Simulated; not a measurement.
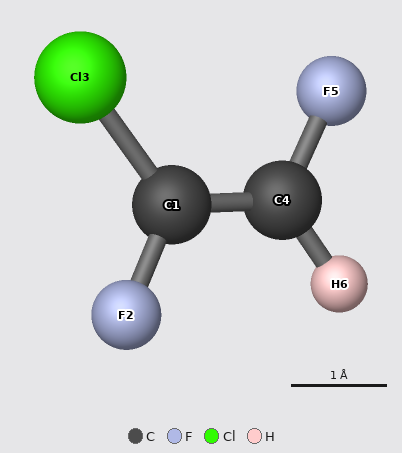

Figure 1. The structure as given in the input (ball-and-stick view, seen at a tilt; atoms are numbered from 1 in the order of the input).

# Geometry relaxation, with input and output: C₂HClF₂

The run: geometry relaxation of C₂HClF₂. Method and program: RKS PBE0-D4/def2-TZVP.

Figures and captions count atoms from 1; the log counts them from 0 in places.

### Input
```yaml
crystal:
  periodic: [false, false, false]
  atoms:
    - {symbol: C, position_ang: [0.615494, -0.659352, -0.259594]}
    - {symbol: F, position_ang: [0.417813, -0.992083, -1.523086]}
    - {symbol: Cl, position_ang: [0.788589, -1.966140, 0.800185]}
    - {symbol: C, position_ang: [0.681168, 0.622307, 0.087506]}
    - {symbol: F, position_ang: [0.902823, 0.986965, 1.342257]}
    - {symbol: H, position_ang: [0.593774, 1.428745, -0.629541]}
basis:
  gaussian: {orbitals: def2-TZVP}
hamiltonian: {xc: pbe0, dispersion: d4}
relax: {f_tol: 0.005, max_steps: 200}
```

Run on 4 threads of Oxide Virtual Turin-like, 27 GiB of memory available, shared host.

Run as:
```bash
dft run in.yaml --threads 4 --pin off --events-out ev --progress --plain --max-ram 9574MiB
```

### Log
```
Functional definition: PBE0
  name "PBE0"
  cite "Adamo & Barone, J. Chem. Phys. 110, 6158 (1999) doi:10.1063/1.478522"
  cite "Perdew, Burke & Ernzerhof, Phys. Rev. Lett. 77, 3865 (1996) doi:10.1103/PhysRevLett.77.3865"
  parent pbe
  parameter a = 0.25
  parameter kappa = 0.804
  parameter beta = 0.06672455060314922
  exchange = (1 - a)*pbe_x(kappa = kappa, mu = beta*pi^2/3) + a*exact_x
  correlation = pbe_c(beta = beta)
984 factors; their error is unknown
mean field evaluation 1: about -20034.7173 eV, gradient 3.5e1 eV
mean field evaluation 2: about -20034.0576 eV, gradient 3.8e1 eV
mean field evaluation 4: about -20037.0870 eV, gradient 3.0e0 eV
mean field evaluation 8: about -20037.1076 eV, gradient 7.1e-2 eV
mean field evaluation 16: about -20037.1693 eV, gradient 9.9e-5 eV
mean field -20037.16927430 eV, -736.3523891494 hartree, gradient 1.7e-5 eV, S^2 0.000000; 0 other end points of the search recorded, 0 dependent functions left out
the calculation of the forces begins
reference -20037.16929578 eV, -736.3523899387 hartree; 24, 24 occupied and 143, 143 virtual orbitals, 984 factors
relax step   1: F+E_penalty+E_count = -20037.26431529 eV  Δ(F+E_penalty+E_count) = +0.000e0 eV  max|allowed force component| = 4.870e-1 eV/Å  Δτ_max = 0.0000 Å  (29 SCF iters, accepted)
these checks for a lower state are left out or cut short: starts, cluster_reference, orbital_swaps, neighbouring_geometries, increment
984 factors; their error is unknown
mean field -20037.17054538 eV, -736.3524358607 hartree, gradient 7.7e-6 eV, S^2 0.000000; 0 other end points of the search recorded, 0 dependent functions left out
the calculation of the forces begins
reference -20037.17056685 eV, -736.3524366495 hartree; 24, 24 occupied and 143, 143 virtual orbitals, 984 factors
relax step   2: F+E_penalty+E_count = -20037.26559104 eV  Δ(F+E_penalty+E_count) = -1.276e-3 eV  max|allowed force component| = 1.700e-1 eV/Å  Δτ_max = 0.0225 Å  (32 SCF iters, accepted)
these checks for a lower state are left out or cut short: starts, cluster_reference, orbital_swaps, neighbouring_geometries, increment
984 factors; their error is unknown
mean field evaluation 32: about -20037.1722 eV, gradient 7.3e-6 eV
mean field -20037.17215608 eV, -736.3524950528 hartree, gradient 7.3e-6 eV, S^2 0.000000; 0 other end points of the search recorded, 0 dependent functions left out
the calculation of the forces begins
reference -20037.17217753 eV, -736.3524958413 hartree; 24, 24 occupied and 143, 143 virtual orbitals, 984 factors
relax step   3: F+E_penalty+E_count = -20037.26719934 eV  Δ(F+E_penalty+E_count) = -1.608e-3 eV  max|allowed force component| = 1.056e-1 eV/Å  Δτ_max = 0.0113 Å  (33 SCF iters, accepted)
these checks for a lower state are left out or cut short: starts, cluster_reference, orbital_swaps, neighbouring_geometries, increment
984 factors; their error is unknown
mean field -20037.17228604 eV, -736.3524998286 hartree, gradient 7.5e-6 eV, S^2 0.000000; 0 other end points of the search recorded, 0 dependent functions left out
the calculation of the forces begins
reference -20037.17230749 eV, -736.3525006170 hartree; 24, 24 occupied and 143, 143 virtual orbitals, 984 factors
relax step   4: F+E_penalty+E_count = -20037.26730419 eV  Δ(F+E_penalty+E_count) = -1.048e-4 eV  max|allowed force component| = 9.700e-3 eV/Å  Δτ_max = 0.0026 Å  (34 SCF iters, accepted)
these checks for a lower state are left out or cut short: starts, cluster_reference, orbital_swaps, neighbouring_geometries, increment
984 factors; their error is unknown
mean field -20037.17228685 eV, -736.3524998587 hartree, gradient 7.5e-6 eV, S^2 0.000000; 0 other end points of the search recorded, 0 dependent functions left out
the calculation of the forces begins
reference -20037.17230831 eV, -736.3525006471 hartree; 24, 24 occupied and 143, 143 virtual orbitals, 984 factors
relax step   5: F+E_penalty+E_count = -20037.26731295 eV  Δ(F+E_penalty+E_count) = -8.760e-6 eV  max|allowed force component| = 1.093e-3 eV/Å  Δτ_max = 0.0010 Å  (34 SCF iters, accepted)
984 factors; their error is unknown
mean field evaluation 64: about -20037.1723 eV, gradient 1.4e-2 eV
```

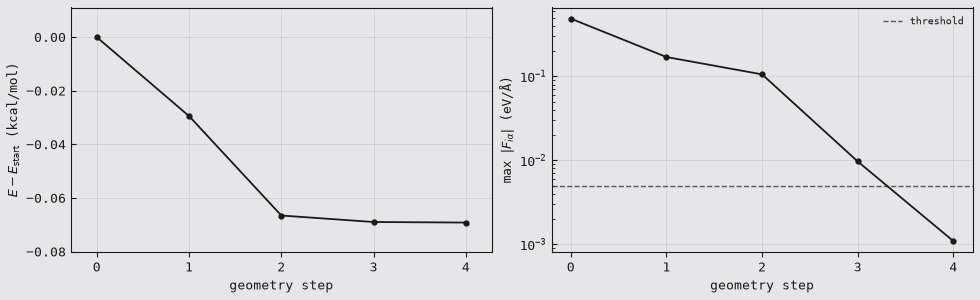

Figure 2. Progress of the relaxation, step by step (the first geometry is step 0 here and step 1 in the log). The largest move after the best rigid fit is that of C4, 0.012 Å. By element the largest moves are C 0.012 Å, H 0.009 Å, Cl 0.006 Å, F 0.004 Å. Distances before and after: C1–C4 1.329 → 1.323 Å. Over 4 geometry steps the energy falls by 0.07 kcal/mol. Largest force component: 0.49 eV/Å at the start, 0.0011 eV/Å at the end. (Atoms are counted from 1 in the order of the input.)

```
mean field -20037.17228685 eV, -736.3524998587 hartree, gradient 7.5e-6 eV, S^2 0.000000; 1 other end points of the search recorded, 0 dependent functions left out
the calculation of the forces begins
reference -20037.17230831 eV, -736.3525006471 hartree; 24, 24 occupied and 143, 143 virtual orbitals, 984 factors
Total energy: -20037.26733440 eV, -736.3559927916 hartree
Atom 0 at     0.623715    -0.655383    -0.260339 Å, force    -0.000188     0.000190    -0.001093 eV/Å
Atom 1 at     0.415133    -0.993260    -1.524761 Å, force     0.000137     0.000238     0.000492 eV/Å
Atom 2 at     0.782868    -1.966982     0.800898 Å, force     0.000072    -0.000821     0.000716 eV/Å
Atom 3 at     0.692567     0.619970     0.085515 Å, force    -0.000020    -0.000779     0.000012 eV/Å
Atom 4 at     0.900360     0.989342     1.343360 Å, force     0.000151     0.000138     0.000560 eV/Å
Atom 5 at     0.585018     1.426755    -0.626946 Å, force    -0.000152     0.001034    -0.000687 eV/Å
Dipole moment:    -0.016743     0.139202    -0.111781 e Å
```

### Trajectory as extended XYZ (Å, eV, eV/Å), 5 frames, from step=1 to step=5
```
6
Properties=species:S:1:pos:R:3:forces:R:3 step=1 energy=-20037.26432
C     0.6155   -0.6594   -0.2596    0.0724   0.4870   0.1547
F     0.4178   -0.9921   -1.5231   -0.0571  -0.0779  -0.1492
Cl    0.7886   -1.9661    0.8002   -0.0161  -0.0716   0.0461
C     0.6812    0.6223    0.0875    0.0768  -0.3652  -0.1685
F     0.9028    0.9870    1.3423   -0.0307   0.0486   0.0823
H     0.5938    1.4287   -0.6295   -0.0453  -0.0209   0.0347
6
Properties=species:S:1:pos:R:3:forces:R:3 step=2 energy=-20037.26559
C     0.6354   -0.6570   -0.2625   -0.0798   0.1700   0.0625
F     0.4114   -0.9922   -1.5235    0.0388  -0.0345  -0.0639
Cl    0.7763   -1.9656    0.8024    0.0366  -0.0412   0.0145
C     0.7033    0.6202    0.0838   -0.0925  -0.0903  -0.0455
F     0.8974    0.9876    1.3439    0.0469   0.0188   0.0120
H     0.5758    1.4274   -0.6265    0.0499  -0.0227   0.0205
6
Properties=species:S:1:pos:R:3:forces:R:3 step=3 energy=-20037.26720
C     0.6242   -0.6563   -0.2605    0.0030   0.1056   0.0195
F     0.4150   -0.9923   -1.5245   -0.0025  -0.0240  -0.0289
Cl    0.7826   -1.9657    0.8015    0.0031  -0.0315   0.0128
C     0.6937    0.6201    0.0853   -0.0179  -0.0525  -0.0307
F     0.9000    0.9878    1.3436    0.0064   0.0149   0.0085
H     0.5841    1.4270   -0.6277    0.0079  -0.0125   0.0189
6
Properties=species:S:1:pos:R:3:forces:R:3 step=4 energy=-20037.26730
C     0.6237   -0.6555   -0.2604    0.0010   0.0042   0.0065
F     0.4152   -0.9936   -1.5248    0.0000   0.0054  -0.0002
Cl    0.7827   -1.9674    0.8004    0.0007  -0.0006   0.0038
C     0.6926    0.6199    0.0857   -0.0001  -0.0025   0.0005
F     0.9004    0.9903    1.3433   -0.0007  -0.0097  -0.0035
H     0.5850    1.4267   -0.6265   -0.0010   0.0031  -0.0072
6
Properties=species:S:1:pos:R:3:forces:R:3 step=5 energy=-20037.26731
C     0.6237   -0.6554   -0.2603   -0.0002   0.0002  -0.0011
F     0.4151   -0.9933   -1.5248    0.0001   0.0002   0.0005
Cl    0.7829   -1.9670    0.8009    0.0001  -0.0008   0.0007
C     0.6926    0.6200    0.0855    0.0000  -0.0008   0.0000
F     0.9004    0.9893    1.3434    0.0002   0.0001   0.0006
H     0.5850    1.4268   -0.6269   -0.0002   0.0010  -0.0007
```

### Summary

```csv
quantity,value
outcome,converged
total energy,−20037.2673 eV
mean-field energy,−20037.1723 eV
dispersion energy,−0.0950 eV
SCF solution under orbital rotations,stable
largest force (length of the vector) at the end,0.001 eV/Å
dipole moment,0.86 D
wall time,9 s (CPU time 29 s)
peak memory,0.46 GiB
```
